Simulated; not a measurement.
# V_Al in AlN (P6_3mc), charge +1

One charge state (+1) of a vacancy in AlN (P6_3mc), run in a cell of 72 host atoms with 1 Al taken out.

Program: an electronic-structure code. Level of theory: plane-wave PAW DFT, r2SCAN; relaxation and single points of a defect supercell at fixed charge in a uniform background. Results are calculated unless marked as measured.

### 1. Set-up

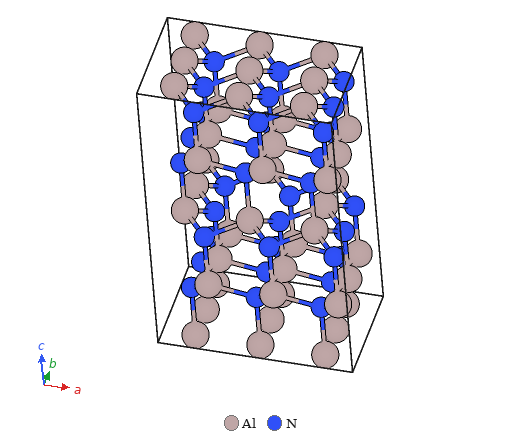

The starting structure, seen slightly off an axis (aluminium light grey, nitrogen blue). Some periodic images of atoms are drawn too.

The cell holds 71 atoms: 35 Al and 36 N. Cell: a = 9.320 Å, b = 9.320 Å, c = 9.956 Å, α = 90.0°, β = 90.0°, γ = 120.0°. It derives from AlN (space group P6_3mc). Nearest the centre at fractional (0.444, 0.556, 0.500): N11 at 1.89 Å, N42 at 1.89 Å, N34 at 1.89 Å, N39 at 1.90 Å, Al9 at 3.07 Å, Al40 at 3.07 Å, Al33 at 3.07 Å, Al13 at 3.07 Å. The cell carries charge +1.

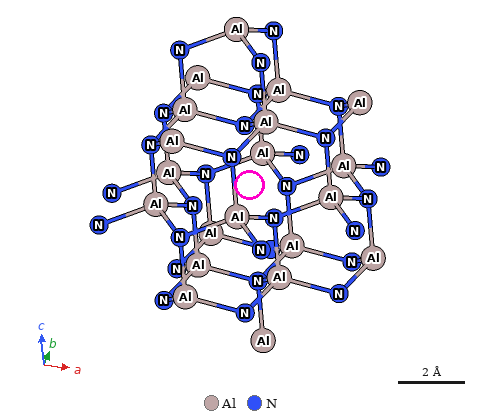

The atoms within 5 Å of the centre. A ring marks the centre wherever it is empty.

Coordinates:

```xyz
71
Lattice="9.3196 0.0000 0.0000 -4.6598 8.0710 0.0000 0.0000 0.0000 9.9565" Properties=species:S:1:pos:R:3 pbc="T T T"
Al    1.5533    0.8968    2.4852
Al    0.0000    1.7936    4.9743
N     1.5533    0.8968    4.3848
N     0.0000    1.7936    1.8957
Al    1.5533    0.8968    7.4634
Al    0.0000    1.7936    9.9525
N     1.5533    0.8968    9.3631
N     0.0000    1.7936    6.8739
Al    0.0000    3.5871    2.4852
Al   -1.5533    4.4839    4.9743
N     0.0000    3.5871    4.3848
N    -1.5533    4.4839    1.8957
Al    0.0000    3.5871    7.4634
Al   -1.5533    4.4839    9.9525
N     0.0000    3.5871    9.3631
N    -1.5533    4.4839    6.8739
Al   -1.5533    6.2774    2.4852
Al   -3.1065    7.1742    4.9743
N    -1.5533    6.2774    4.3848
N    -3.1065    7.1742    1.8957
Al   -1.5533    6.2774    7.4634
Al   -3.1065    7.1742    9.9525
N    -1.5533    6.2774    9.3631
N    -3.1065    7.1742    6.8739
Al    4.6598    0.8968    2.4852
Al    3.1065    1.7936    4.9743
N     4.6598    0.8968    4.3848
N     3.1065    1.7936    1.8957
Al    4.6598    0.8968    7.4634
Al    3.1065    1.7936    9.9525
N     4.6598    0.8968    9.3631
N     3.1065    1.7936    6.8739
Al    3.1065    3.5871    2.4852
N     3.1065    3.5871    4.3848
N     1.5533    4.4839    1.8957
Al    3.1065    3.5871    7.4634
Al    1.5533    4.4839    9.9525
N     3.1065    3.5871    9.3631
N     1.5533    4.4839    6.8739
Al    1.5533    6.2774    2.4852
Al    0.0000    7.1742    4.9743
N     1.5533    6.2774    4.3848
N     0.0000    7.1742    1.8957
Al    1.5533    6.2774    7.4634
Al    0.0000    7.1742    9.9525
N     1.5533    6.2774    9.3631
N     0.0000    7.1742    6.8739
Al    7.7663    0.8968    2.4852
Al    6.2130    1.7936    4.9743
N     7.7663    0.8968    4.3848
N     6.2130    1.7936    1.8957
Al    7.7663    0.8968    7.4634
Al    6.2130    1.7936    9.9525
N     7.7663    0.8968    9.3631
N     6.2130    1.7936    6.8739
Al    6.2130    3.5871    2.4852
Al    4.6598    4.4839    4.9743
N     6.2130    3.5871    4.3848
N     4.6598    4.4839    1.8957
Al    6.2130    3.5871    7.4634
Al    4.6598    4.4839    9.9525
N     6.2130    3.5871    9.3631
N     4.6598    4.4839    6.8739
Al    4.6598    6.2774    2.4852
Al    3.1065    7.1742    4.9743
N     4.6598    6.2774    4.3848
N     3.1065    7.1742    1.8957
Al    4.6598    6.2774    7.4634
Al    3.1065    7.1742    9.9525
N     4.6598    6.2774    9.3631
N     3.1065    7.1742    6.8739
```

Screening for the image-charge correction: ε∞ = (4.49, 4.49, 4.72), ε0 = (8.15, 8.15, 9.65), computed on the host (DFPT, PBEsol, on the r2SCAN cell), and a cell off the functional's own equilibrium shifts the ionic part.

The cell's shortest repeat is 9.3 Å.

### 2. Relaxing the atoms, r2SCAN

Random displacements of about 0.05 Å break the site symmetry at the start, so that the relaxation can reach a distorted minimum if there is one. Forces are taken at one point at (¼, ¼, ¼). The cell holds 1 electron fewer than the neutral one, with a uniform background that keeps it neutral on the whole.

qp1.relax/input.yaml

```yaml
crystal:
  lattice:
    - [9.31956554, 9.0e-08, 0.0]
    - [-4.65978284, 8.07098046, 0.0]
    - [0.0, 0.0, 9.95647772]
  atoms:
    - { symbol: Al, position: [0.22222222, 0.11111111, 0.24960167] }
    - { symbol: Al, position: [0.11111111, 0.22222222, 0.49960167] }
    - { symbol: "N", position: [0.22222222, 0.11111111, 0.44039833] }
    - { symbol: "N", position: [0.11111111, 0.22222222, 0.19039833] }
    - { symbol: Al, position: [0.22222222, 0.11111111, 0.74960167] }
    - { symbol: Al, position: [0.11111111, 0.22222222, 0.99960167] }
    - { symbol: "N", position: [0.22222222, 0.11111111, 0.94039833] }
    - { symbol: "N", position: [0.11111111, 0.22222222, 0.69039833] }
    - { symbol: Al, position: [0.22222222, 0.44444444, 0.24960167] }
    - { symbol: Al, position: [0.11111111, 0.55555556, 0.49960167] }
    - { symbol: "N", position: [0.22222222, 0.44444444, 0.44039833] }
    - { symbol: "N", position: [0.11111111, 0.55555556, 0.19039833] }
    - { symbol: Al, position: [0.22222222, 0.44444444, 0.74960167] }
    - { symbol: Al, position: [0.11111111, 0.55555556, 0.99960167] }
    - { symbol: "N", position: [0.22222222, 0.44444444, 0.94039833] }
    - { symbol: "N", position: [0.11111111, 0.55555556, 0.69039833] }
    - { symbol: Al, position: [0.22222222, 0.77777778, 0.24960167] }
    - { symbol: Al, position: [0.11111111, 0.88888889, 0.49960167] }
    - { symbol: "N", position: [0.22222222, 0.77777778, 0.44039833] }
    - { symbol: "N", position: [0.11111111, 0.88888889, 0.19039833] }
    - { symbol: Al, position: [0.22222222, 0.77777778, 0.74960167] }
    - { symbol: Al, position: [0.11111111, 0.88888889, 0.99960167] }
    - { symbol: "N", position: [0.22222222, 0.77777778, 0.94039833] }
    - { symbol: "N", position: [0.11111111, 0.88888889, 0.69039833] }
    - { symbol: Al, position: [0.55555556, 0.11111111, 0.24960167] }
    - { symbol: Al, position: [0.44444444, 0.22222222, 0.49960167] }
    - { symbol: "N", position: [0.55555556, 0.11111111, 0.44039833] }
    - { symbol: "N", position: [0.44444444, 0.22222222, 0.19039833] }
    - { symbol: Al, position: [0.55555556, 0.11111111, 0.74960167] }
    - { symbol: Al, position: [0.44444444, 0.22222222, 0.99960167] }
    - { symbol: "N", position: [0.55555556, 0.11111111, 0.94039833] }
    - { symbol: "N", position: [0.44444444, 0.22222222, 0.69039833] }
    - { symbol: Al, position: [0.55555556, 0.44444444, 0.24960167] }
    - { symbol: "N", position: [0.55555556, 0.44444444, 0.44039833] }
    - { symbol: "N", position: [0.44444444, 0.55555556, 0.19039833] }
    - { symbol: Al, position: [0.55555556, 0.44444444, 0.74960167] }
    - { symbol: Al, position: [0.44444444, 0.55555556, 0.99960167] }
    - { symbol: "N", position: [0.55555556, 0.44444444, 0.94039833] }
    - { symbol: "N", position: [0.44444444, 0.55555556, 0.69039833] }
    - { symbol: Al, position: [0.55555556, 0.77777778, 0.24960167] }
    - { symbol: Al, position: [0.44444444, 0.88888889, 0.49960167] }
    - { symbol: "N", position: [0.55555556, 0.77777778, 0.44039833] }
    - { symbol: "N", position: [0.44444444, 0.88888889, 0.19039833] }
    - { symbol: Al, position: [0.55555556, 0.77777778, 0.74960167] }
    - { symbol: Al, position: [0.44444444, 0.88888889, 0.99960167] }
    - { symbol: "N", position: [0.55555556, 0.77777778, 0.94039833] }
    - { symbol: "N", position: [0.44444444, 0.88888889, 0.69039833] }
    - { symbol: Al, position: [0.88888889, 0.11111111, 0.24960167] }
    - { symbol: Al, position: [0.77777778, 0.22222222, 0.49960167] }
    - { symbol: "N", position: [0.88888889, 0.11111111, 0.44039833] }
    - { symbol: "N", position: [0.77777778, 0.22222222, 0.19039833] }
    - { symbol: Al, position: [0.88888889, 0.11111111, 0.74960167] }
    - { symbol: Al, position: [0.77777778, 0.22222222, 0.99960167] }
    - { symbol: "N", position: [0.88888889, 0.11111111, 0.94039833] }
    - { symbol: "N", position: [0.77777778, 0.22222222, 0.69039833] }
    - { symbol: Al, position: [0.88888889, 0.44444444, 0.24960167] }
    - { symbol: Al, position: [0.77777778, 0.55555556, 0.49960167] }
    - { symbol: "N", position: [0.88888889, 0.44444444, 0.44039833] }
    - { symbol: "N", position: [0.77777778, 0.55555556, 0.19039833] }
    - { symbol: Al, position: [0.88888889, 0.44444444, 0.74960167] }
    - { symbol: Al, position: [0.77777778, 0.55555556, 0.99960167] }
    - { symbol: "N", position: [0.88888889, 0.44444444, 0.94039833] }
    - { symbol: "N", position: [0.77777778, 0.55555556, 0.69039833] }
    - { symbol: Al, position: [0.88888889, 0.77777778, 0.24960167] }
    - { symbol: Al, position: [0.77777778, 0.88888889, 0.49960167] }
    - { symbol: "N", position: [0.88888889, 0.77777778, 0.44039833] }
    - { symbol: "N", position: [0.77777778, 0.88888889, 0.19039833] }
    - { symbol: Al, position: [0.88888889, 0.77777778, 0.74960167] }
    - { symbol: Al, position: [0.77777778, 0.88888889, 0.99960167] }
    - { symbol: "N", position: [0.88888889, 0.77777778, 0.94039833] }
    - { symbol: "N", position: [0.77777778, 0.88888889, 0.69039833] }
  host:
    repeats: [3, 3, 2]
    atoms:
      - { symbol: Al, position: [0.66666667, 0.33333333, 0.49920333] }
      - { symbol: Al, position: [0.33333333, 0.66666667, 0.99920333] }
      - { symbol: "N", position: [0.66666667, 0.33333333, 0.88079667] }
      - { symbol: "N", position: [0.33333333, 0.66666667, 0.38079667] }
total_charge: 1
basis:
  ecutwfc: 500
  xc_grid: 2
hamiltonian:
  xc: r2scan
  pseudopotentials: { kind: paw, paw: { folder: soft_1 } }
kpoints:
  mp_grid: { grid: [1, 1, 1], shift: [0.25, 0.25, 0.25] }
scf:
  occupations: { method: fixed }
  max_iter: 100
output:
  forces: true
  charged_corrections:
    epsilon: [4.49, 4.49, 4.72]
    static_epsilon: [8.15, 8.15, 9.65]
    defect_position: [0.444444, 0.555556, 0.499602]
relax:
  f_tol: 0.02
  max_steps: 80
  random_displacement: { amplitude: 0.05, seed: 5768 }
checkpoint:
  write: "../qp1.relax.run"
  compress: false
  write_wavefunctions: true
  write_every: 100000
```

Run with:

```sh
$ dft run input.yaml --threads 4 --pin off --max-ram 15073MiB --backend cpu --events-out ev --progress --plain --runs-dir out
```

Numbers of over 12 decimals in the logs are rounded to 6 here.

Log:

```text
[... repeated set-up lines and file paths are left out, and long positions are rounded to six places ...]
Engine: dft, aarch64-unknown-linux-gnu
Pseudopotentials: kind: paw
Pseudopotential: Al, paw, valence charge 3, recommended cutoff 500 eV (meta_gga), soft_1/Al.paw
Pseudopotential: N, paw, valence charge 5, recommended cutoff 500 eV (meta_gga), soft_1/N.paw
Functional definition: r2SCAN
  parameter k0 = 0.174
  parameter k1 = 0.065
  parameter a1 = 4.9479
  exchange = r2scan_x(k0 = k0, k1 = k1, a1 = a1)
  correlation = r2scan_c
Crystal: 71 atoms, lattice volume = 748.907 Å³
Basis set: ecut = 500 eV, 18913 PW (Γ), exchange–correlation on 144×144×150 points (8 copies of the dense FFT grid, shifted against one another)
Bands: 213, of which v1, the nominal top of the filled ones, is band 142 counted from 1 (141 counted from 0)
Symmetry: 1 space group operations
k-points: 1
Non-local potential: Al, projectors of the file, l = 0: 2, l = 1: 2, l = 2: 1
Non-local potential: N, projectors of the file, l = 0: 2, l = 1: 2, l = 2: 1
PAW form: soft (Blöchl's): semilocal exchange-correlation on the pseudo side does not see the compensation charge
PAW frozen core: Al, regenerated for the run's functional (the file was generated under x = pbe(κ = 0.804, μ = 0.219515), c = pbe(β = 0.066725))
PAW frozen core: N, regenerated for the run's functional (the file was generated under x = pbe(κ = 0.804, μ = 0.219515), c = pbe(β = 0.066725))
PAW one-centre angular grid: Al, 302 points (default); XC on 160 Gauss nodes
PAW one-centre angular grid: N, 302 points (default); XC on 160 Gauss nodes
Initial density: superposition of atomic densities (chi_scale 0.1, normalization cell, long waves kept (reshape's long-wave potential 0.16 eV rms))
Initial wavefunctions: pseudopotential atomic-orbital guess
Functional: x = r2scan, c = r2scan; τ floored in thin density (d = 2e-4 eV/Å³)
SCF iter   1: F=—  HF=-32917.734926 eV  |F-HF|=—  |Δ(HF+E_count)|=         —  Δρ=1.39e-1  dr2=1.77e2  dr2_τ=1.91e1  ethr=3.10e-3  ⟨swp⟩=4.0  Hψ=688  notcnv=0  defer=69
preconditioner: auto → Resta (q_TF=auto, 2.321 Å⁻¹)  ε∞=3.3  [insulator: Δε(μ)=0.241 eV  Ē_g=15.059 eV  n_scr=144 (ndim 8)  ℏωp=22.9 eV  f_vac=0.000  ε∞_Penn≈3.3]
SCF iter   2: F=—  HF=-32877.505188 eV  |F-HF|=—  |Δ(HF+E_count)|=    4.02e1  Δρ=6.44e-2  dr2=3.52e1  dr2_τ=5.73e0  ethr=3.10e-3  ⟨swp⟩=3.0  Hψ=370  notcnv=0  defer=69
SCF iter   3: F=—  HF=-32883.828766 eV  |F-HF|=—  |Δ(HF+E_count)|=    6.32e0  Δρ=5.51e-2  dr2=3.04e1  dr2_τ=3.12e0  ethr=3.10e-3  ⟨swp⟩=3.0  Hψ=376  notcnv=0  defer=69
SCF iter   4: F=—  HF=-32879.301564 eV  |F-HF|=—  |Δ(HF+E_count)|=    4.53e0  Δρ=2.73e-2  dr2=5.95e0  dr2_τ=1.90e-1  ethr=3.10e-3  ⟨swp⟩=3.0  Hψ=331  notcnv=0  defer=69
SCF iter   5: F=—  HF=-32883.656993 eV  |F-HF|=—  |Δ(HF+E_count)|=    4.36e0  Δρ=5.26e-2  dr2=3.57e1  dr2_τ=1.80e0  ethr=2.10e-3  ⟨swp⟩=3.0  Hψ=367  notcnv=0  defer=69  recentre
SCF iter   6: F=—  HF=-32880.609991 eV  |F-HF|=—  |Δ(HF+E_count)|=    3.05e0  Δρ=3.70e-2  dr2=1.85e1  dr2_τ=6.56e-1  ethr=2.10e-3  ⟨swp⟩=2.0  Hψ=281  notcnv=0  defer=69
SCF iter   7: F=—  HF=-32879.554091 eV  |F-HF|=—  |Δ(HF+E_count)|=    1.06e0  Δρ=2.73e-2  dr2=9.81e0  dr2_τ=8.24e-2  ethr=2.10e-3  ⟨swp⟩=1.0  Hψ=221  notcnv=0  defer=69
SCF iter   8: F=—  HF=-32879.150926 eV  |F-HF|=—  |Δ(HF+E_count)|=   4.03e-1  Δρ=1.09e-2  dr2=1.48e0  dr2_τ=5.51e-2  ethr=2.10e-3  ⟨swp⟩=2.0  Hψ=152  notcnv=0  defer=63
SCF iter   9: F=—  HF=-32879.128458 eV  |F-HF|=—  |Δ(HF+E_count)|=   2.25e-2  Δρ=8.09e-3  dr2=8.49e-1  dr2_τ=3.28e-2  ethr=5.23e-4  ⟨swp⟩=2.0  Hψ=152  notcnv=0  defer=69
SCF iter  10: F=—  HF=-32879.103010 eV  |F-HF|=—  |Δ(HF+E_count)|=   2.54e-2  Δρ=5.07e-3  dr2=3.25e-1  dr2_τ=1.32e-2  ethr=2.99e-4  ⟨swp⟩=2.0  Hψ=151  notcnv=0  defer=66
[...]
relax step   6: F+E_penalty+E_count = -32882.18509633 eV  Δ(F+E_penalty+E_count) = -2.614e-3 eV  max|allowed force component| = 8.567e-3 eV/Å  Δτ_max = 0.0088 Å  (9 SCF iters, dr2 threshold 1.03e-6 eV, accepted)
relax step   7: F+E_penalty+E_count = -32882.18509656 eV  Δ(F+E_penalty+E_count) = -2.290e-7 eV  max|allowed force component| = 8.560e-3 eV/Å  Δτ_max = 0.0000 Å  (5 SCF iters, accepted)
NSCF: frozen V_eff on 1 k-points
[...]
SCF 8 converged in 3 iterations: F = -32882.185097 eV  dr2 = 3.53e-9
NSCF: frozen V_eff on 1 k-points
[...]
SCF converged after 3 iterations
Free energy (F): -32882.185097 eV
Harris-Foulkes:  -32882.185097 eV  (|F-HF|=1.80e-9)
Internal energy: -32882.185097 eV  (E = F + TS)
E sigma→0 (E₀):  -32882.185097 eV
Fermi energy:    6.489859 eV
--- Per-component energies (eV) ---
  E_band       = 314.461940
  E_kinetic    = 5625.028860
  E_local      = -7796.892403  (includes V_loc(G=0)·N_el)
  E_nonlocal   = 1565.390190
  E_hartree    = 2882.116194
  E_xc         = -3413.749243
  E_vxc        = -4188.600072  (∫ρ·V_xc dr)
  E_paw        = -21302.239081  (= ΣΔE_a)
  E_vpaw       = -879.683806  (= ΣTr[D̂ρ^β])
  E_aug_tail   = 0.000326  (compensation charges beyond the density's cutoff)
  E_vtau       = 224.986614  (kinetic-family band-sum trace: ∫τ·v_τ [+ j·A + Jᵃ·Aᵃ] dr)
  E_ewald      = -10438.671823
  E_core_change = -3.168116  (= ΣΔE_core)
  E_smearing   = -0.000000  (= −TS)
  E_closure    = 0.000000  (closes the sum)
  E_deformation_potential = 16.908889  (in the stress; not in F)
  Σ components = -32882.185097   (vs F -32882.185097, Δ=0.00e0)
--- Forces (eV/Å), atoms counted from 1 ---
  atom   1  Al     0.00340061    -0.00716721    -0.00607661
  atom   2  Al    -0.00719755     0.00430811     0.00109482
  [... 6 atoms left out ...]
  atom   9  Al    -0.00224999     0.00477788     0.00131988
  [... 1 atom left out ...]
  atom  11  N     -0.00398159     0.00128523     0.00102526
  [... 1 atom left out ...]
  atom  13  Al    -0.00117790    -0.00126685     0.00060698
  [... 19 atoms left out ...]
  atom  33  Al    -0.00442290    -0.00237825    -0.00367168
  atom  34  N      0.00643756    -0.00400122     0.00266518
  [... 1 atom left out ...]
  atom  36  Al     0.00061246     0.00622058     0.00303471
  [... 2 atoms left out ...]
  atom  39  N     -0.00113363     0.00056893    -0.00290925
  atom  40  Al    -0.00081974     0.00140731    -0.00049641
  [... 1 atom left out ...]
  atom  42  N      0.00360556    -0.00065447     0.00279806
  [... 1 atom left out ...]
  atom  44  Al    -0.00212335     0.00324375     0.00183992
  [... 27 atoms left out ...]
  max |Σ_I F_I| component: 1.61e-2 eV/Å
--- Charged-cell corrections in eV (Makov–Payne, q = +1.000 e, ε = [8.150, 8.150, 9.650]) ---
  F (periodic)     = -32882.185097  (uncorrected; the corrections below are reported, never added to it)
  E_corr1          = +0.262777  (monopole, q²α_M/2ε̄L, of the cell on which ε is isotropic)
  F Makov-Payne    = -32881.922319  (F + E_corr1; no measured alignment; for a localised charge, not one spread in a band: unchecked)
  no potential alignment in this run, which stands beside a crystal: run the host's input off dft write-host-input, and read the two finished runs by dft place-levels (neither reads a slab, a wire or a sheet, whose cell leaves a vacuum)
--- Band table (eV) ---
  k-point 0: bands = ["-9.0439", "-8.7615", "-8.7014", "-8.5759", [... 205 left out ...] "17.5429", "17.5949", "17.6336", "17.7420"]
--- Relaxed structure (7 steps of the walk, 7 accepted, 0 SCFs on fresh bases) ---
  F+E_penalty+E_count = -32882.18509656 eV   max|allowed force component| = 8.560e-3 eV/Å
  atoms:
    - { symbol: Al, position: [0.222441, 0.111343, 0.248586] }
    - { symbol: Al, position: [0.110602, 0.218417, 0.502683] }
    [... 6 atoms left out ...]
    - { symbol: Al, position: [0.221307, 0.443499, 0.247979] }
    [... 1 atom left out ...]
    - { symbol: N, position: [0.190415, 0.428781, 0.435116] }
    [... 1 atom left out ...]
    - { symbol: Al, position: [0.217893, 0.442797, 0.748267] }
    [... 19 atoms left out ...]
    - { symbol: Al, position: [0.556561, 0.443759, 0.246546] }
    - { symbol: N, position: [0.572801, 0.427917, 0.434063] }
    [... 1 atom left out ...]
    - { symbol: Al, position: [0.557338, 0.443000, 0.748469] }
    [... 2 atoms left out ...]
    - { symbol: N, position: [0.444366, 0.556694, 0.710522] }
    - { symbol: Al, position: [0.556270, 0.778234, 0.248400] }
    [... 1 atom left out ...]
    - { symbol: N, position: [0.571331, 0.809018, 0.435812] }
    [... 1 atom left out ...]
    - { symbol: Al, position: [0.557983, 0.782801, 0.748220] }
    [... 27 atoms left out ...]
```

Elapsed: 95 s, on 4 threads of Arm Neoverse V2, shared host; peak memory 1.6 GiB.

The steps of the relaxation:

```
step  energy less that of the first step (eV)  largest force component (eV/Å)
   1                                   0.0000                          2.2115
   2                                  -2.2733                          1.2468
   3                                  -3.0760                          0.2207
   4                                  -3.0875                          0.2033
   5                                  -3.1016                          0.0808
   6                                  -3.1042                          0.0086
   7                                  -3.1042                          0.0086
```

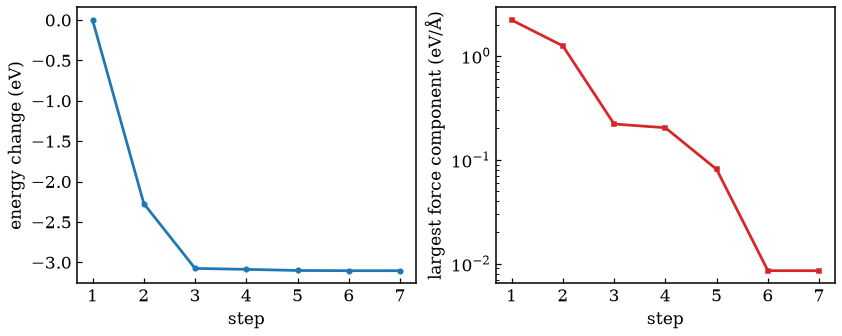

Energy and largest force along the relaxation.

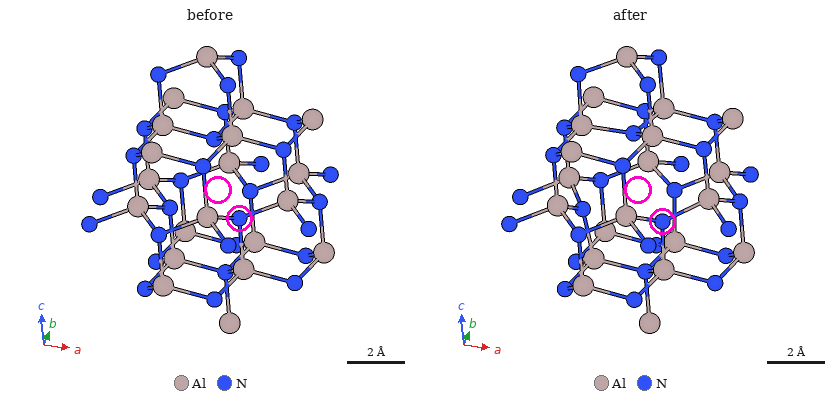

Before and after: the atoms that start within 5 Å of the centre. N34, which moves most, is ringed if it is among them. A ring with no atom in it marks the empty centre.

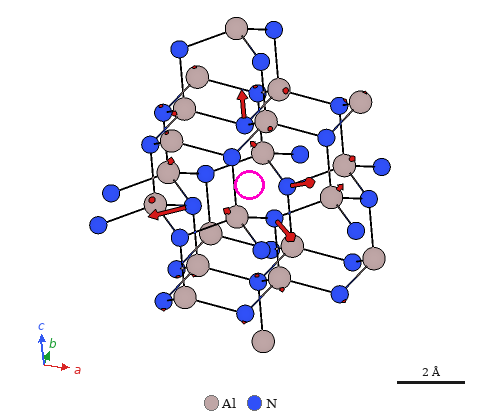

Displacements in the relaxation from the typed sites near the centre, exaggerated, the mean shift taken out; the longest in the cell stands for 0.28 Å. A ring marks the centre wherever it is empty.

The atoms that moved most (Å, from the sites as typed, ahead of the random displacement, the mean shift of all atoms taken out):

```
atom      dx      dy      dz  length
 N34   0.237  -0.136  -0.065   0.281
 N11  -0.224  -0.129  -0.055   0.264
 N42   0.001   0.250  -0.048   0.255
 N39  -0.006   0.007   0.198   0.198
Al57   0.020   0.043   0.037   0.060
Al26  -0.023  -0.039   0.037   0.059
Al10  -0.011   0.038   0.038   0.055
Al41  -0.037  -0.010   0.036   0.052
```

The largest force component ends at 0.0086 eV/Å, within the tolerance of 0.02 eV/Å. The energy fell by 3.10 eV, counted from the randomly displaced start.

Neighbours of the ideal centre at the end:

```
atom  distance (Å)
 N39         2.100
 N42         2.142
 N11         2.148
 N34         2.167
 N35         3.060
Al36         3.074
Al13         3.078
Al40         3.080
Al44         3.081
 Al9         3.085
Al33         3.101
Al10         3.118
Al41         3.118
 Al2         3.127
Al57         3.127
Al26         3.128
```

[end of part 1 of 2]

[Logs are printed without paths, hosts, clocks, repeated set-up lines and the standing remarks that a program may print on its own settings, such as how far it seeks lower states.]

[Hosts, paths, dates, database ids (printed as entryN), source tags and the programs' standing remarks are cut or masked in the printed files.]

[A defect's name tells the site on which it was built; relaxed atoms can leave that site.]

[For some hosts the program warned that the k-mesh of the response run may be too coarse for force constants and the static dielectric constant; such warnings are not shown here.]
